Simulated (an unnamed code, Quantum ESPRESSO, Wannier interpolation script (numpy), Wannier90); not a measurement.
# MnHg: anisotropy of the anomalous Hall effect, part 2 of 2

The moments of MnHg are set along different axes. Does the Hall vector follow them, and does its size change?

unnamed code; PBE, plane waves, spinors with spin–orbit coupling; Wannier interpolation.

So far. Step 4 (Sums over the zone): On the meshes from coarse to fine the spin Hall component z:xy at 300 K reads 81, 106 and 102 (hbar/e) S/cm. The last step changes it by about 4 %. Step 5 (SCF on spinors, the unnamed code): The run ends ferromagnetic, in the typed pattern.

**7. Interpolation on dense meshes**

Level of this step: Wannier interpolation of PBE plane-wave DFT on spinors with spin-orbit coupling, norm-conserving fully relativistic potentials; rigid bands, intrinsic parts; majority spin along the axis (Wannier interpolation script (numpy)).

The script again builds its own model from the overlaps and sums it.

Input file berry.in:

```
seed = w
model = projections
fermi_energy = 16.37088
temperature = 300
threads = 2
electrons = 19
moments = 2.112 2.112 2.112  0.012 0.012 0.012
meshes = 16 16 16  36 36 36  56 56 56
reduce_mesh = true
outer_window = 6.48 52.15
frozen_window = 6.48 19.37
subspace_iterations = 15
spread_steps = 150
start = atomic
l_leaves_out = 2 5  # p shells of the metals
broadening = 0.05
plane = -0.0 -0.5 -0.5  0 1 0  0 0 1
plane_points = 61
node_window = 0.2
node_mesh = 14
tight_binding_limit = true
bands_file = bands.tsv
path = 0 0 0  0 0.5 0  0.5 0.5 0  0 0 0  0.5 0.5 0.5  0 0.5 0
check_window = 1.5
```

Command:

```bash
$ python berry.py berry.in
```

The log of the run:

```text
Wannier interpolation of Berry-phase quantities

 bands 92, functions 36, k-points 64 (4 4 4), neighbours 6
 states in the outer window: 64 to 75; frozen: 22 to 26
 subspace: Omega_I = 25.6986 A^2 after 15 iterations; least singular value of the projections 1.20e-01; spread descent 150 steps; share on the trial orbitals 0.9879
 total spread 31.8295 A^2
   n      centre (A)                     spread (A^2)
   1    1.6563    0.9718    1.6556     1.0220
   2    1.6740    0.9481    1.6595     1.0373
   3    1.6556    1.6563    2.3366     1.0185
   4    1.6591    1.6551    0.9390     1.0408
   5    0.9770    1.6588    1.6564     1.0181
   6    0.9417    1.6418    1.6570     1.0418
[...]
sums are averaged over 12 operations of the point group (6 with time reversal)
 Fermi level of the model for 19 electrons at 300 K: 16.2969 eV (-74 meV from the typed one)

 bands on the path within 1.5 eV of the Fermi level: miss against the run's own, r.m.s. 21.4 meV, largest 144 meV (674 levels)
 model ready after 16 s

 anomalous Hall conductivity at the Fermi level (S/cm)
   mesh            T = 0: yz          zx          xy    |  T: yz          zx          xy       seconds   points summed
   16   16   16        -80.3       -80.3       -80.3  |       -87.4       -87.4       -87.4       4.9      4096
   36   36   36       -178.0      -178.0      -178.0  |      -108.5      -108.5      -108.5       6.5      5440
   56   56   56        -85.1       -85.1       -85.1  |       -93.9       -93.9       -93.9      21.7     18432
 mesh 16 16 16: spin Hall z:xy x:yz y:zx     -44.2     -44.2     -44.2; orbital     957.0     957.0     957.0; Nernst  -0.262  -0.262  -0.262
 mesh 36 36 36: spin Hall z:xy x:yz y:zx     -38.8     -38.8     -38.8; orbital     966.5     966.5     966.5; Nernst  -0.071  -0.071  -0.071
 mesh 56 56 56: spin Hall z:xy x:yz y:zx     -33.9     -33.9     -33.9; orbital     972.2     972.2     972.2; Nernst  -0.101  -0.101  -0.101
 without the off-diagonal position elements, mesh 36 36 36, at T:      -103.6      -103.6      -103.6
 largest part removed by the averaging on the shifted mesh 16 16 16 (noise of model and mesh): ahc 22, shc 101, ohc 20

 at the Fermi level, T = 300 K: states below 19.002, density of states 1.190 /eV a cell
 anomalous Nernst conductivity yz zx xy (A/(m K)):    -0.101    -0.101    -0.101
 plasma energies xx yy zz (eV):    5.913    5.913    5.913
 spin moment of the model (muB):    2.332    2.332    2.332
 orbital moment about the atoms (muB):   0.0064   0.0064   0.0064
 spin Hall conductivity ((hbar/e) S/cm); rows current, columns field
   x         0.0       63.0      -63.0
           -47.0      -52.7      -33.9
            47.0       33.9       52.7
   y        52.7       47.0       33.9
           -63.0        0.0       63.0
           -33.9      -47.0      -52.7
   z       -52.7      -33.9      -47.0
            33.9       52.7       47.0
            63.0      -63.0        0.0
 orbital (atom-centred) Hall conductivity ((hbar/e) S/cm); rows current, columns field
   x         0.0        9.0       -9.0
            -8.3       -8.3      972.2
             8.3     -972.2        8.3
   y         8.3        8.3     -972.2
            -9.0        0.0        9.0
           972.2       -8.3       -8.3
   z        -8.3      972.2       -8.3
          -972.2        8.3        8.3
             9.0       -9.0        0.0
[...]
curvature map on 61 x 61 points: largest |Omega| x y z (A^2)       14.3       53.3       42.1

 touching points of neighbouring bands within 0.2 eV: 8 found (3 s; the search isn't exhaustive)
    k (fractional)              lower band  E-EF (eV)  Chern number
  -0.2120   0.1699  -0.2108       18       0.052 line or unresolved
   0.1904  -0.1732   0.1857       18       0.139       +1
   0.0109  -0.2627   0.0091       19       0.198       -1
  -0.2628   0.0127   0.0150       19       0.198       -1
   0.0108   0.0121  -0.2627       19       0.198       -1
   0.2628  -0.0132  -0.0148       19       0.198       +1
  -0.0106   0.2627  -0.0093       19       0.198 line or unresolved
  -0.0113  -0.0129   0.2628       19       0.198       +1

 done after 60 s
```

The job ended after 60 s (2 threads of Arm Neoverse V2, shared host; peak memory 0.35 GiB).

Counting electrons on the dense mesh moves the Fermi energy by -74 meV from the typed one; the mesh and smearing of the self-consistent run and the miss of the model all enter. All sums of the script use the moved value.

The model follows the run's bands within 1.5 eV of the Fermi energy to 21 meV r.m.s. and 144 meV at worst, inside the 50 and 400 meV that were set as limits.

On the meshes from coarse to fine the Hall conductivity along the spin axis at 300 K reads -151, -188 and -163 S/cm. The last step changes it by about 16 %, so the sum is not converged.

T = 300 K, mesh [56, 56, 56]. The anomalous Hall conductivity, yz = zx = xy by shift of the Fermi energy, zero at the neutral filling:

| shift of the Fermi energy (eV) | anomalous Hall conductivity, yz = zx = xy (S/cm) |
| --- | --- |
| -1.50 | 117 |
| -1.25 | 16.2 |
| -1.00 | -200 |
| -0.75 | -362 |
| -0.50 | -244 |
| -0.25 | -171 |
| 0.00 | -93.9 |
| 0.25 | -126 |
| 0.50 | -236 |
| 0.75 | 0.1 |
| 1.00 | -51.5 |
| 1.25 | -180 |
| 1.50 | 210 |

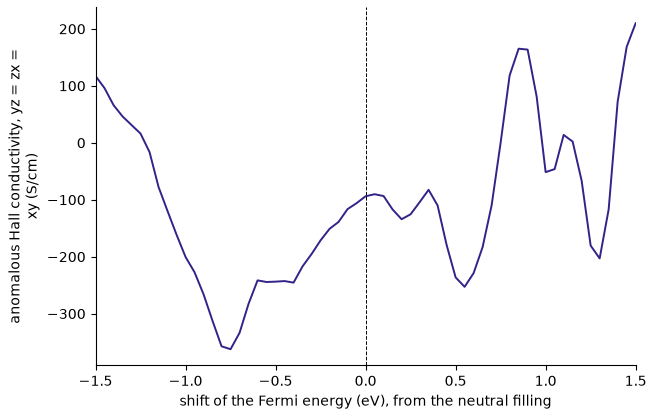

Anomalous Hall conductivity, yz = zx = xy, plotted against shift of the Fermi energy.

**8. Trends**

| run | Hall conductivity along the spin axis (S/cm) | miss along the path near the Fermi energy, r.m.s. (eV) | Hall vector (S/cm) |
| --- | --- | --- | --- |
| spin along (0.00, 0.00, 1.00) | 8 | 0.0209 | (0, 0, 8) |
| spin along (0.58, 0.58, 0.58) | -163 | 0.0214 | (-94, -94, -94) |

**9. Results**

```
Hall conductivity along the spin axis, spin along (0.00, 0.00, 1.00) : 8 S/cm, in doubt
Hall conductivity along the spin axis, spin along (0.58, 0.58, 0.58) : -163 S/cm, in doubt
```

In words: The part along the spin axis is 8 and -163 S/cm for the axes in turn, a spread of 105 % of the largest, against a last mesh step of up to 25 S/cm. In doubt for spin along (0.00, 0.00, 1.00): the Hall value (the coarsest mesh lies far off, so two meshes alone agree). In doubt for spin along (0.58, 0.58, 0.58): the Hall value (not converged in the mesh). The key l_leaves_out is set in some of the runs alone, so the orbital Hall values in their logs rest on different operators. The free energies of the axes agree within 0.05 meV a cell, too close to name an easy axis. Only the intrinsic part is computed; wherever there are carriers, scattering adds side-jump and skew parts of either sign. The typed magnetic state was kept; it was not shown to be the lowest, and a real sample may order otherwise.

[Logs and program files are shortened in this print: banners, set-up blocks, solver, clock and traceback lines can be left out without a mark of their own.]

[Logs are printed without paths, hosts, clocks, repeated set-up lines and the standing remarks that a program may print on its own settings, such as how far it seeks lower states.]

[Hosts, paths, dates, database ids (printed as entryN), source tags and the programs' standing remarks are cut or masked in the printed files.]

[Where a cell is said to come from a database of computed structures, the database is the Materials Project.]

[Lattice constants of own cells that a recipe calls measured were typed without a cited source.]

[This study's Quantum ESPRESSO runs used version 7.5.]
